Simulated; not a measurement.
# Where Cl_C puts its levels in the gap of SiC (P6_3mc)

Wanted: the transition levels of a substitutional impurity in SiC (P6_3mc), from a cell of 108 host atoms with 1 C taken out and 1 Cl put in.

Program: an electronic-structure code. Level of theory: place-levels on r2SCAN runs: charge-transition levels and formation energies with image-charge correction and potential alignment at the atomic sites; PAW set soft_1. Results are calculated unless marked as measured.

**Measured values to reproduce.**

For SiC, 6H (bulk crystal, literature), “Charge spill-out and work function of few-layer graphene on SiC(0001)” (2018, arxiv:1806.04908) quotes earlier work: band gap (indirect gap, experimental literature value) 3.03 eV [Literature value cited in passing in the theory part; temperature and measurement method …].

Most raw output is cut from this account.

### 1. The structure

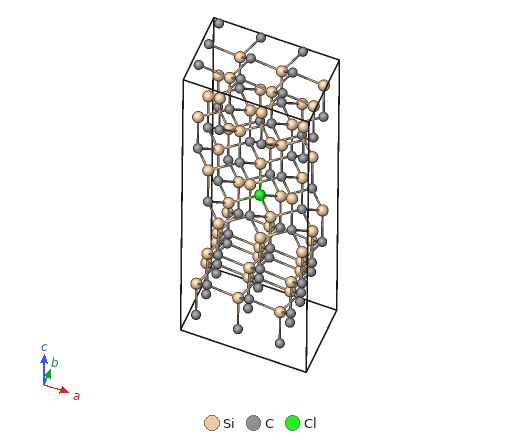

The cell as given, slightly off an axis (silicon light orange, carbon grey, chlorine green). Bonds to atoms that aren't drawn are left out. Some periodic images of atoms are drawn too.

The cell holds 108 atoms: 54 Si, 53 C and 1 Cl. Its edges and angles: a = 9.236 Å, b = 9.236 Å, c = 15.108 Å, α = 90.0°, β = 90.0°, γ = 120.0°. It derives from SiC (space group P6_3mc). Nearest the centre at fractional (0.556, 0.444, 0.542): Cl59 at 0.00 Å, Si89 at 1.89 Å, Si53 at 1.89 Å, Si101 at 1.89 Å, Si51 at 1.89 Å, C23 at 3.08 Å, C47 at 3.08 Å, C11 at 3.08 Å.

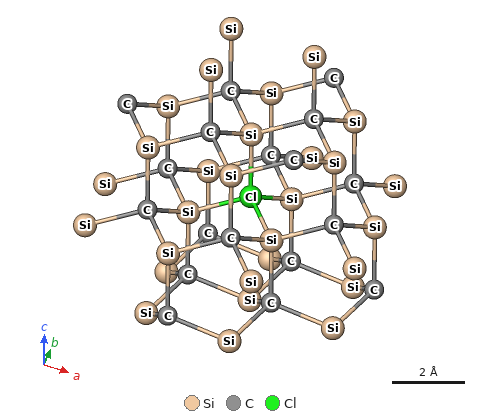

The atoms within 5 Å of the centre.

The host's dielectric constants go in as inputs: (7.09, 7.09, 7.35) for the electrons alone, (10.43, 10.43, 10.95) with the ions, computed on the host (DFPT, PBEsol, on the r2SCAN cell), and a cell off the functional's own equilibrium shifts the ionic part.

The cell's shortest repeat is 9.2 Å.

### 2. The runs of each charge state

A transition level is the Fermi level at which two charge states cost the same, so each charge needs its own total energy, at its own relaxed structure.

Random displacements of about 0.05 Å break the site symmetry at the start, so that the relaxation can reach a distorted minimum if there is one. Forces are taken at one point at (¼, ¼, ¼). The cell holds 1 electron more than the neutral one, with a uniform background that keeps it neutral on the whole.

The sampling was tested on the host first: at the k-points planned (1x1x1 shifted 0.25 0.25 0.25) its energy lies -0.041 eV an atom from the dense-mesh value, a large miss, so this sampling is coarse for the host.

One of the inputs; charge, spin and start change from state to state.

qm1.relax/input.yaml reads:

```yaml
crystal:
  lattice:
    - [3.07866498, 0.0, 0.0]
    - [-1.53933249, 2.66620208, 0.0]
    - [0.0, 0.0, 15.1078644]
  atoms:
    - { symbol: Si, position: [0.33333333, 0.66666667, 0.8329854] }
    - { symbol: Si, position: [0.66666667, 0.33333333, 0.3329854] }
    - { symbol: Si, position: [0.66666667, 0.33333333, 0.66650102] }
    - { symbol: Si, position: [0.33333333, 0.66666667, 0.16650102] }
    - { symbol: Si, position: [0.0, 0.0, 0.49972248] }
    - { symbol: Si, position: [0.0, 0.0, 0.99972248] }
    - { symbol: C, position: [0.0, 0.0, 0.87436694] }
    - { symbol: C, position: [0.0, 0.0, 0.37436694] }
    - { symbol: C, position: [0.33333333, 0.66666667, 0.70799668] }
    - { symbol: C, position: [0.66666667, 0.33333333, 0.20799668] }
    - { symbol: C, position: [0.66666667, 0.33333333, 0.54152848] }
    - { symbol: C, position: [0.33333333, 0.66666667, 0.04152848] }
  supercell: [3, 3, 1]
  defects: [{ substitution: { at: 58, symbol: Cl } }]
total_charge: -1
basis:
  ecutwfc: 500
  xc_grid: 2
hamiltonian:
  xc: r2scan
  pseudopotentials: { kind: paw, paw: { folder: soft_1 } }
kpoints:
  mp_grid: { grid: [1, 1, 1], shift: [0.25, 0.25, 0.25] }
scf:
  occupations: { method: fixed }
  max_iter: 60
output:
  forces: true
  charged_corrections:
    epsilon: [7.09, 7.09, 7.35]
    static_epsilon: [10.43, 10.43, 10.95]
relax:
  f_tol: 0.02
  max_steps: 80
  random_displacement: { amplitude: 0.05, seed: 1512 }
checkpoint:
  write: "../qm1.relax.run"
  compress: false
  write_wavefunctions: true
  write_every: 100000
```

Command:

```bash
> dft run input.yaml --threads 4 --pin off --max-ram 15073MiB --backend cpu --events-out ev --progress --plain --runs-dir out
```

The relaxed structure is kept and the sampling changed to a 2×2×2 shifted mesh.

The run of this state that the levels use, under r2SCAN:

qm1.point/input.yaml reads:

```yaml
crystal:
  checkpoint: "../qm1.relax.run"
  host: checkpoint
total_charge: -1
basis:
  ecutwfc: 500
  xc_grid: 2
hamiltonian:
  xc: r2scan
  pseudopotentials: { kind: paw, paw: { folder: soft_1 } }
kpoints:
  mp_grid: { grid: [2, 2, 2], shift: [0.5, 0.5, 0.5] }
scf:
  occupations: { method: fermi_dirac, width: 0.01 }
  max_iter: 60
output:
  forces: true
  eigenvalues: true
  charged_corrections:
    epsilon: [7.09, 7.09, 7.35]
    static_epsilon: [10.43, 10.43, 10.95]
    defect_position: [0.555556, 0.444444, 0.541528]
  eigenstates: { localisation: true }
  populations: true
  band_densities: [{ bands: [v1, v1] }, { bands: [c1, c1] }]
  write_density: true
  write_potential: true
  volumetric_format: npy
  elf: true
checkpoint:
  read: "../qm1.relax.run"
  write: "../qm1.point.run"
  compress: false
  write_wavefunctions: false
  write_every: 100000
```

Relaxations under r2SCAN at one point at (¼, ¼, ¼); times on 4 threads of Intel Xeon 6975P-C (Granite Rapids), shared host:

| charge | moment (μB) | occupations | outcome | steps | largest displacement against the far atoms (Å) | time |
| --- | --- | --- | --- | --- | --- | --- |
| −1 | 0 | fixed | converged | 15 | 0.71 | 2.9 min |
| 0 | 1 | fixed | converged | 14 | 0.62 | 7.2 min |
| +1 | 0 | fixed | converged | 10 | 0.51 | 2.1 min |
| +2 | 1 | fixed | converged | 9 | 0.47 | 3.9 min |
| −1 | 2 | fixed | converged | 17 | 0.66 | 8.6 min |
| +1 | 2 | fixed | converged | 15 | 0.58 | 6.6 min |

Single points under r2SCAN at a 2×2×2 shifted mesh; times on 4 threads of Intel Xeon 6975P-C (Granite Rapids), shared host:

| charge | moment (μB) | occupations | outcome | time |
| --- | --- | --- | --- | --- |
| −1 | 0 | fermi-dirac | converged | 84 s |
| 0 | 1 | fermi-dirac | converged | 3.5 min |
| +1 | 0 | fermi-dirac | converged | 79 s |
| +2 | 1 | fermi-dirac | converged | 3.3 min |
| −1 | 2 | fermi-dirac | converged | 3.5 min |
| +1 | 2 | fermi-dirac | converged | 3.4 min |

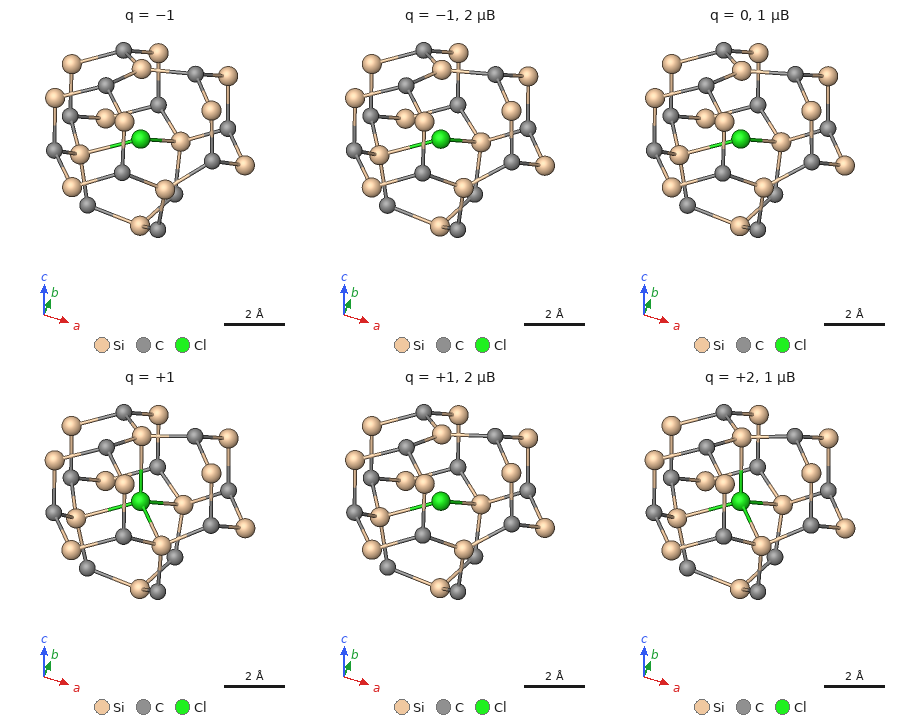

The structures near the centre after relaxation with r2SCAN, by charge.

Distances (Å) from Cl59 to the nearest atoms after relaxation with r2SCAN:

| charge | moment (μB) | 1. | 2. | 3. | 4. | 5. | 6. |
| --- | --- | --- | --- | --- | --- | --- | --- |
| −1 | 0 | Si 2.20 | Si 2.20 | Si 2.56 | Si 2.63 | C 3.09 | C 3.09 |
| −1 | 2 | Si 2.22 | Si 2.23 | Si 2.50 | Si 2.53 | C 3.09 | C 3.09 |
| 0 | 1 | Si 2.23 | Si 2.23 | Si 2.49 | Si 2.50 | C 3.09 | C 3.09 |
| +1 | 0 | Si 2.27 | Si 2.32 | Si 2.33 | Si 2.39 | C 3.07 | C 3.07 |
| +1 | 2 | Si 2.21 | Si 2.22 | Si 2.44 | Si 2.49 | C 3.09 | C 3.09 |
| +2 | 1 | Si 2.27 | Si 2.29 | Si 2.30 | Si 2.34 | C 3.07 | C 3.07 |

### 3. Placing the levels, r2SCAN

A charged cell interacts with its images and the background, and its potential has another zero than the host's. place-levels removes the first by a point-charge model, screened by the static dielectric constant since the ions have relaxed around the charge, and the second by comparing potentials at atoms far from the defect.

The host is a run of the defect-free crystal in the same cutoffs, grids and k-points, so that basis and sampling errors cancel in part in the differences. The host is run in a cell of 12 atoms on a matching mesh. Its band edges are searched through the zone by a band path, so the gap is smaller than, or equal to, that on the mesh. Chemical potentials are energies per atom of C (diamond) and Cl (Cl2 molecule), run with the same functional and cutoff. Carbon is taken as diamond, which semilocal functionals can put about 0.1 eV an atom over graphite.

levels.point.yaml reads:

```yaml
host:
  run: host.point.run
states: [qm1.point.run, q0_M1.point.run, qp1.point.run, qp2_M1.point.run, qm1_M2.point.run, qp1_M2.point.run]
geometry_from:
  qm1.point.run: qm1.relax.run
  q0_M1.point.run: q0_M1.relax.run
  qp1.point.run: qp1.relax.run
  qp2_M1.point.run: qp2_M1.relax.run
  qm1_M2.point.run: qm1_M2.relax.run
  qp1_M2.point.run: qp1_M2.relax.run
  host.point.run: host.relax.run
chemical_potentials:
  C:
    energy: -251.553391
    dataset: "<sha256 of the dataset>"
  Cl:
    energy: -1083.515636
    dataset: "<sha256 of the dataset>"
epsilon: [7.09, 7.09, 7.35]
static_epsilon: [10.43, 10.43, 10.95]
vertical:
  - { from: qm1.point.run, to: qm1.point_neutral.run }
  - { from: qp1.point.run, to: qp1.point_neutral.run }
  - { from: qp2_M1.point.run, to: qp2_M1.point_neutral.run }
  - { from: qm1_M2.point.run, to: qm1_M2.point_neutral.run }
  - { from: qp1_M2.point.run, to: qp1_M2.point_neutral.run }
```

Command:

```bash
> dft place-levels levels.point.yaml -- --threads 4 --pin off --max-ram 15073MiB
```

The job ended after 0.68 s (4 threads of Intel Xeon 6975P-C (Granite Rapids), shared host).

Levels between the charges placed, in eV above the valence top:

|  | gap (eV) | (+2/+1) | (+1/0) | (0/−1) |
| --- | --- | --- | --- | --- |
| r2SCAN | 2.37 | 1.62 | 2.24 | 2.53 |

Corrections by state:

| charge | moment (μB) | image terms and alignment (eV) | band filling (eV) | ε used | over the lowest of its charge, as the program ranks them, band filling apart (eV) |
| --- | --- | --- | --- | --- | --- |
| +2 | 1.0 | 0.849 | - | principal values (10.43, 10.43, 10.95) | 0.000 |
| +1 | 0.0 | 0.285 | - | principal values (10.43, 10.43, 10.95) | 0.000 |
| 0 | 1.0 | 0.000 | - | - | 0.000 |
| −1 | 0.0 | -0.043 | 0.000 | principal values (10.43, 10.43, 10.95) | 0.000 |
| +1 | 2.0 | 0.301 | - | principal values (10.43, 10.43, 10.95) | 0.221 |
| −1 | 2.0 | -0.063 | - | principal values (10.43, 10.43, 10.95) | 0.215 |

The charged structures listed were also run neutral, and place-levels reads from each pair, by the potential or the spins, how wide the charge is by which they differ; that can be the carrier of either run.

| charge | rms radius (Å) | spread where it is widest against the cell (Å) | wide from (Å) | reading |
| --- | --- | --- | --- | --- |
| +2 | 5.2 | 2.59 | 1.39 | wide |
| +1 | 5.4 | 2.72 | 1.39 | wide |
| −1 | 3.5 | 1.75 | 1.39 | wide |

The neutral runs of these pairs need not share the spin of the lowest neutral state, and very wide values only mean spread over the cell.

From the program's caveats on the states, each cut to its opening words:

- charge +2 (1 μB): it parts from the run at its places by a charge that spreads by about 2.6 Å along one vector (1.4 Å or more is wide), by its potential at epsilon [7.09, 7.09, [...]
- charge +2 (1 μB): its sublattices stand up to 0.0392 Å off the host's, which by the two runs' forces adds about +0.01 eV to its energy against the host's, and moves the band [...]
- charge +2 (1 μB), 0 (1 μB), +1 (2 μB), −1 (2 μB): flagged: stability check not made
- charge +1: it parts from the run at its places by a charge that spreads by about 2.7 Å along one vector (1.4 Å or more is wide), by its potential at epsilon [7.09, 7.09, [...]
- charge +1: the host's ions (past the first shell or, of a walk that freed a part, those that it held) aren't shown at rest: they stand up to 0.052 Å off their sites, 2.19 [...]
- charge +1: its sublattices stand up to 0.0356 Å off the host's, which by the two runs' forces adds about +0.02 eV to its energy against the host's, and moves the band [...]
- charge 0 (1 μB): its alignment with the host at atomic sites is doubtful: the mean over the far sites moves by -0.0704 eV from their farther parts to their nearer, more than [...]
- charge 0 (1 μB): its sublattices stand up to 0.0313 Å off the host's, which by the two runs' forces adds about +0.02 eV to its energy against the host's, and moves the band [...]
- charge −1: it parts from the run at its places by a charge that spreads by about 1.8 Å along one vector (1.4 Å or more is wide), by the spins about the atoms, where the [...]
- charge −1: a band-filling correction moves a carrier to the host's band edge, which changes its energy by -0.000 eV
- charge −1: its alignment with the host at atomic sites is doubtful: the mean over the far sites moves by -0.0768 eV from their farther parts to their nearer, more than [...]
- charge −1: the host's ions (past the first shell or, of a walk that freed a part, those that it held) aren't shown at rest: they stand up to 0.132 Å off their sites, 1.95 [...]
- charge −1: its sublattices stand up to 0.0316 Å off the host's, which by the two runs' forces adds about +0.02 eV to its energy against the host's, and moves the band [...]
- charge +1 (2 μB): it parts from the run at its places by a charge that spreads by about 2.5 Å along one vector (1.4 Å or more is wide), by its potential at epsilon [7.09, 7.09, [...]

The host's formation energy from the elements is -0.356 eV per atom; it sets how far the chemical potentials can move.

Limit set by the element alone; other compounds of these elements are not counted. Chemical potentials from the elements' reference states: C 0.00 eV, Si -0.71 eV, Cl 0.00 eV. Formation energy by charge state (C-rich; gap 2.37 eV):

| charge | at valence top (eV) | at conduction bottom (eV) | correction included (eV) |
| --- | --- | --- | --- |
| +2 | 3.04 | 7.77 | 0.85 |
| +1 | 4.66 | 7.03 | 0.28 |
| 0 | 6.90 | 6.90 | 0.00 |
| −1 | 9.42 | 7.05 | -0.04 |

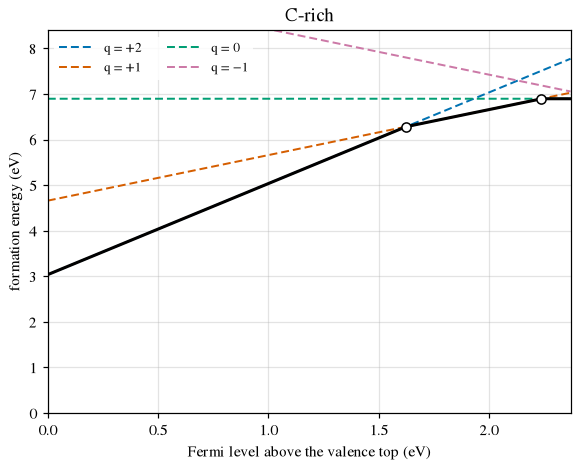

Formation energy against Fermi level; the thick line follows the lowest charge state and circles mark the transition levels.

Limit set by the element alone; other compounds of these elements are not counted. Chemical potentials from the elements' reference states: Si 0.00 eV, C -0.71 eV, Cl 0.00 eV. Formation energy by charge state (Si-rich; gap 2.37 eV):

| charge | at valence top (eV) | at conduction bottom (eV) | correction included (eV) |
| --- | --- | --- | --- |
| +2 | 2.32 | 7.06 | 0.85 |
| +1 | 3.95 | 6.31 | 0.28 |
| 0 | 6.18 | 6.18 | 0.00 |
| −1 | 8.71 | 6.34 | -0.04 |

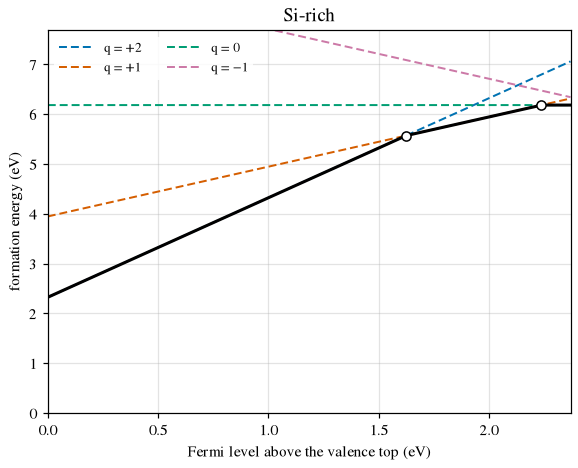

Formation energy against Fermi level; the thick line follows the lowest charge state and circles mark the transition levels.

### 4. The same at the relaxations' own k-points

The relaxations' own energies give the levels at their sampling, for comparison.

levels.relax_mesh.yaml reads:

```yaml
host:
  run: host.relax.run
states: [qm1.relax.run, q0_M1.relax.run, qp1.relax.run, qp2_M1.relax.run, qm1_M2.relax.run, qp1_M2.relax.run]
chemical_potentials:
  C:
    energy: -251.553391
    dataset: "<sha256 of the dataset>"
  Cl:
    energy: -1083.515636
    dataset: "<sha256 of the dataset>"
```

Command:

```bash
> dft place-levels levels.relax_mesh.yaml -- --threads 4 --pin off --max-ram 15073MiB
```

The job ended after 0.18 s (4 threads).

Levels between neighbouring charges, in eV above the valence top:

|  | gap (eV) | (+2/+1) | (+1/0) | (0/−1) |
| --- | --- | --- | --- | --- |
| one point at (¼, ¼, ¼) | 2.38 | 1.64 | 2.29 | 2.55 |
| a 2×2×2 shifted mesh | 2.37 | 1.62 | 2.24 | 2.53 |

Going from one point at (¼, ¼, ¼) to a 2×2×2 shifted mesh moves the levels that carry no band-filling term by up to 0.05 eV and formation energies against the elements by up to 0.09 eV; band-filling terms, which differ between samplings, are in these energies.

### 5. Results

| Property | Result |
| --- | --- |
| gap of the host | 2.37 eV (r2SCAN) |
| level (plus 2/plus 1) | 1.62 eV above the valence top |
| level (plus 1/0) | 2.24 eV above the valence top |
| level (0/minus 1) | 2.53 eV above the valence top, past the conduction bottom (2.53 eV above the valence top without the band-filling term) |
| lowest of the charges placed, just above the valence top (0.02 eV) | +2 |
| lowest of the charges placed, just below the conduction bottom (0.02 eV) | 0 |
| lowest formation energy at mid-gap of the charges run, C-rich | 5.40 eV |
| lowest formation energy at mid-gap of the charges run, Si-rich | 4.69 eV |

What this shows: Of the charges placed (−1, 0, +1 and +2), the lowest changes at 1.62 eV (+2/+1) and 2.24 eV (+1/0) above the valence top, in a gap of 2.37 eV. (+1/0) lies nearer to a band edge than the share of the finite-size correction in it (0.28 eV), and that correction holds for a localised charge alone. (+1/0) lies 0.13 eV from a band edge, less than the doubt on such levels. Charges above +2 were not placed, so these runs say nothing of levels that involve them. States placed: +2 at 1 μB; +1 at 0 μB and 2 μB; 0 at 1 μB; −1 at 0 μB and 2 μB. Other spin states or structures, where not listed, weren't placed. Cl is taken at its element; compounds, which aren't counted here, bound the chemical potentials and would shift these formation energies. Going from one point at (¼, ¼, ¼) to a 2×2×2 shifted mesh moves the levels that carry no band-filling term by up to 0.05 eV and formation energies against the elements by up to 0.09 eV; band-filling terms, which differ between samplings, are in these energies. The program doubts the alignment of potentials for at least one state, a sign that the cell is small. Limits: r2SCAN makes the gap too small and tends to spread out bound carriers; where a gas molecule sets a chemical potential or the host's formation energy, its binding is uncorrected; force components of up to 0.31 eV/Å remain in a run at the final settings.

Comparison with the measured values:

| quantity | measured | r2SCAN |
| --- | --- | --- |
| band gap (least gap of the host) (eV) | 3.03 | 2.37 (-0.66 eV) |

Measured values from arxiv:1806.04908 (2018).

**Verdict.** The band gap is off by -0.66 eV: a clear miss. Local and semilocal functionals usually give gaps below the measured ones. Zero-point and thermal motion shift the measured gap.

[Logs are printed without paths, hosts, clocks, repeated set-up lines and the standing remarks that a program may print on its own settings, such as how far it seeks lower states.]

[Hosts, paths, dates, database ids (printed as entryN), source tags and the programs' standing remarks are cut or masked in the printed files.]

[Where a table of states has a column of steps, it counts the stored structures, which are thinned; the runs took as many ionic steps or more.]

[A defect's name tells the site on which it was built; relaxed atoms can leave that site.]

[For some hosts the program warned that the k-mesh of the response run may be too coarse for force constants and the static dielectric constant; such warnings are not shown here.]
